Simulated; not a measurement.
# OH (SMILES [OH]): UPBE0/cc-pVDZ

Aim: the vertical doublet–quartet gap of OH at UPBE0/cc-pVDZ, from 2 runs. 

Program for the calculation: unnamed code.

62 further runs of the same task are left out: 62 set aside as unsound or not needed.

**What is known from experiment.**

The best established values for the free radical concern the A ²Σ⁺–X ²Π transition. Comb-referenced laser-induced fluorescence on a cold molecular beam puts the v = 0 origin of A at 971954529.2 MHz for ¹⁶OH and at 973940524.8 MHz for ¹⁶OD, the latter with errors of 0.021 and 0.062 MHz [1]. These are origins of an effective Hamiltonian written in N². The stretch is softer in A than in X, so zero-point energy lowers the origin by roughly 280 cm⁻¹ in OH and 200 cm⁻¹ in OD relative to the difference between the potential minima.

For OD, a fit to earlier term values gives 32528.873 cm⁻¹, counted from the lowest X level [2]. This is about 42 cm⁻¹ above the beam value because the zero of energy differs.

The rotational constants of A (v = 0) are 508601.5809 ± 0.0053 MHz for OH and 271124.841 ± 0.013 MHz for OD [1]. For X (v = 0), a global fit from earlier work gives 555661.4693 and 296158.6891 MHz [1], while another set based on earlier data has 18.5504 and 9.8831 cm⁻¹ [2]. The two OH values differ by about 0.016 cm⁻¹, probably through the form of the Hamiltonian. The spin-orbit constant of X in OH, also from earlier data, is −139.0746 cm⁻¹ [2].

Hyperfine constants of A (v = 0) come from fits that join the beam lines to earlier splittings. For the proton, b_F is 772.077 ± 0.026 MHz and c is 161.732 ± 0.068 MHz; for the deuteron they are 118.468 ± 0.020 and 24.863 ± 0.056 MHz, with eQq₀ = 0.277 ± 0.026 MHz [1]. The ratios of H to D, near 6.5, are those expected from the nuclear moments.

The D ²Σ⁻ state was measured by vacuum-ultraviolet Fourier-transform absorption in discharges through water vapour and helium. Counted from the lowest X level, its v = 0 and v = 1 origins are 81798.3457 ± 0.0084 and 84361.745 ± 0.033 cm⁻¹ in OH, and 81904.8700 ± 0.0092 and 83813.5024 ± 0.0059 cm⁻¹ in OD [2]. The vibrational intervals are thus 2563.40 and 1908.63 cm⁻¹. In OD, B is 8.22893 ± 0.00045 cm⁻¹ for v = 0 and 8.0568 ± 0.0059 cm⁻¹ for v = 1 [2].

Matrix values are less direct. The OH stretch lies at 3548.5 cm⁻¹ in irradiated, carbon-doped solid argon at 10 K [4]. A harmonic frequency for the free radical should be roughly 190 cm⁻¹ higher, mostly through anharmonicity, with some 20 cm⁻¹ due to the matrix. In solid neon at 7 K, OH from photolysed trace water shows sharp lines at 308 and 283 nm [3], which match the 0–0 and 1–0 bands of A–X.

The most doubtful value for structural comparison is B = 15.201 ± 0.014 cm⁻¹ for D (v = 0) in OH, a locally perturbed level fitted with higher-order terms [2]. It is about two per cent below what mass scaling from OD gives.

Sources

[1] "Precision spectra of $A\, ^2\Sigma^+,v'=0 \leftarrow X\, ^2\Pi_{3/2},v''=0,J''=3/2$ transitions in $^{16}$OH and $^{16}$OD" (2018, arXiv:1805.10194)
[2] "High-resolution one-photon absorption spectroscopy of the $D\,{}^2\Sigma^- \leftarrow X\,{}^2\Pi$ system of radical OH and OD" (2017, arXiv:1709.02509)
[3] "Can neutral and ionized PAHs be carriers of the UV extinction bump and the diffuse interstellar bands?" (2011, arXiv:1108.2972)
[4] "Laboratory experiments on the low temperature formation of carbonaceous grains in the ISM" (2017, arXiv:1710.08445)

This is context; the session makes no direct comparison.

## (1) Starting point

OH has 2 atoms, charge 0, and is taken as a doublet. As SMILES, `[OH]`. The coordinates come from a GFN2-xTB relaxation.

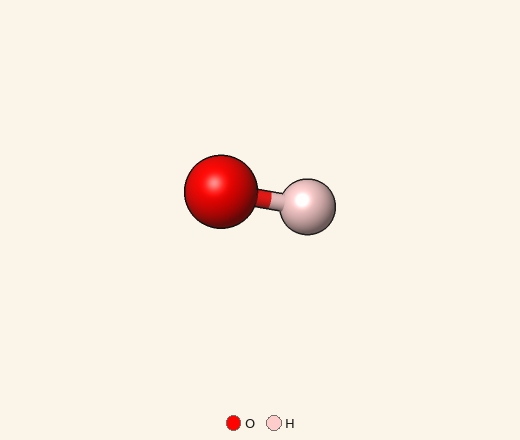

Viewed from a chosen angle; oxygen red, hydrogen pink.

## (2) A single-point energy at UPBE0/cc-pVDZ

Contents of in.yaml:

```yaml
crystal:
  periodic: [false, false, false]
  atoms:
    - {symbol: O, position_ang: [0.411770, -0.131830, 0.212430]}
    - {symbol: H, position_ang: [-0.411770, 0.131830, -0.212430]}
basis:
  gaussian:
    orbitals: cc-pVDZ
hamiltonian:
  xc: pbe0
magnetization:
  spin_polarized: true
  initial_magnetization: 1
accuracy: high
```

Run with:

```
$ dft run in.yaml --threads 1 --pin off --max-ram 2610MiB --events-out events.jsonl --progress --plain --runs-dir runs
```

The program printed:

```text
Warning: RAYON_NUM_THREADS=1 ignored (pool sized by the plan → 1); use --threads N
Functional definition: PBE0
  name "PBE0"
  parameter a = 0.25
  parameter kappa = 0.804
  parameter beta = 0.06672455060314922
  exchange = (1 - a)*pbe_x(kappa = kappa, mu = beta*pi^2/3) + a*exact_x
  correlation = pbe_c(beta = beta)
305 factors; integrals over basis functions are off by at most 1.6e-9 eV
mean field evaluation 1: about -2057.7543 eV, gradient 1.6e1 eV
mean field evaluation 2: about -2057.7776 eV, gradient 1.5e1 eV
mean field evaluation 4: about -2058.6109 eV, gradient 4.0e-1 eV
mean field evaluation 8: about -2058.6104 eV, gradient 8.6e-4 eV
mean field evaluation 16: about -2058.6104 eV, gradient 6.7e-8 eV
mean field -2058.61041676 eV, -75.6525374396 hartree, gradient 6.7e-8 eV, S^2 0.751877; 0 other end points of the search recorded, 0 dependent functions left out
reference -2058.61041772 eV, -75.6525374749 hartree; 5, 4 occupied and 14, 15 virtual orbitals, 305 factors
Total energy: -2058.61041772 eV, -75.6525374749 hartree
```

Run time: 0.4 s. Hardware: 1 thread of Arm Neoverse V2, shared host.

## (3) The quartet at the same level

Edit in.yaml of step 2 so:

```diff
@@ -8,2 +8,3 @@
     orbitals: cc-pVDZ
+accuracy: high
 hamiltonian:
@@ -12,3 +13,2 @@
   spin_polarized: true
-  initial_magnetization: 1
-accuracy: high
+  initial_magnetization: 3
```

Run with:

```
$ dft run in.yaml --threads 1 --pin off --max-ram 2610MiB --events-out events.jsonl --progress --plain --runs-dir runs
```

The program printed (excerpt; [...] marks lines left out):

```text
Warning: RAYON_NUM_THREADS=1 ignored (pool sized by the plan → 1); use --threads N
[... 7 set-up lines as earlier in the session ...]
305 factors; integrals over basis functions are off by at most 1.6e-9 eV
mean field evaluation 1: about -2050.3377 eV, gradient 7.6e0 eV
mean field evaluation 2: about -2050.6203 eV, gradient 3.9e0 eV
mean field evaluation 4: about -2050.6753 eV, gradient 1.3e-1 eV
mean field evaluation 8: about -2050.6687 eV, gradient 5.2e-4 eV
mean field evaluation 16: about -2050.6687 eV, gradient 1.4e-8 eV
mean field -2050.66866791 eV, -75.3606835524 hartree, gradient 1.4e-8 eV, S^2 3.752572; 0 other end points of the search recorded, 0 dependent functions left out
reference -2050.66866934 eV, -75.3606836050 hartree; 6, 3 occupied and 13, 16 virtual orbitals, 305 factors
Total energy: -2050.66866934 eV, -75.3606836050 hartree
```

Wall time 0.4 s (1 thread of Arm Neoverse V2, shared host).

## (4) What came out

At UPBE0/cc-pVDZ:

```
                                        quantity         value
                           doublet: total energy  -75.65254 Eh
                                   doublet: ⟨S²⟩         0.752
                           quartet: total energy  -75.36068 Eh
                                   quartet: ⟨S²⟩         3.753
vertical energy of the quartet above the doublet      7.942 eV
```

In words: At this shape the quartet lies 7.94 eV (766 kJ/mol) above the doublet.
